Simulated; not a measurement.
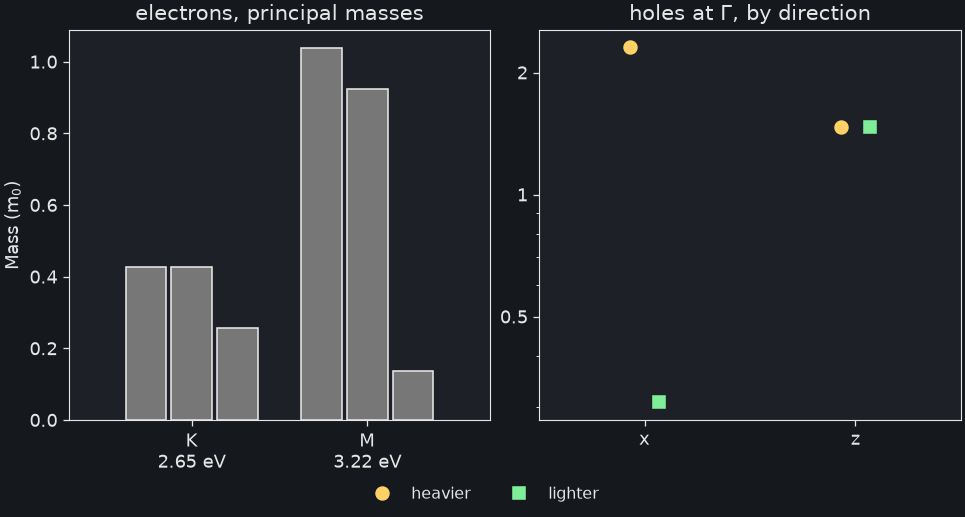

Effective masses at the band extrema of wurtzite SiC, space group P6_3mc, 4 atoms in the cell, in a cell relaxed beforehand (a = 3.075 Å, c = 5.048 Å (hexagonal axes)), in units of the free-electron mass, from finite differences of the levels. Left, the three principal masses of each conduction valley, with its energy above the valence top; right, the masses of the bands that meet at the valence top.

Level of theory: r2SCAN, built-in PAW set, no spin polarisation, no spin-orbit coupling, 8×8×6 k mesh, 500 eV cutoff, fixed occupations.

### What are the masses of the lowest valley?

It lies at K, 2.65 eV above the valence top, with one mass of 0.258 and two of 0.428. Its 2 equivalent valleys give a density-of-states mass N^(2/3) (m1 m2 m3)^(1/3) = 0.574.

### How do the hole masses depend on direction?

Along x (in the plane) 2.31 and 0.307; along z (along c) 1.47 and 1.47.

Not shown: a further valence band at Γ, 0.113 eV under the top.

| valley | energy (eV) | valleys | m1 | m2 | m3 |
| --- | --- | --- | --- | --- | --- |
| K | 2.65 | 2 | 0.428 | 0.428 | 0.258 |
| M | 3.22 | 3 | 1.04 | 0.924 | 0.138 |

The PAW data sets were made with another functional. LDA, GGA and most meta-GGA functionals understate gaps. Without spin-orbit coupling the bands that meet at the top aren't the heavy and light holes of experiment. An understated gap makes light masses too light.

Cost: the run behind this (4 atoms in its input, 3 SCF iterations) took 11 s (wall time) on one thread of Arm Neoverse V2, with a peak memory of 0.36 GiB. Command: `dft run input.yaml --threads 1 --pin off --max-ram 3072MiB --backend cpu --events-out ev --progress --plain --runs-dir out`. The host was shared with other jobs. The program was a development build.
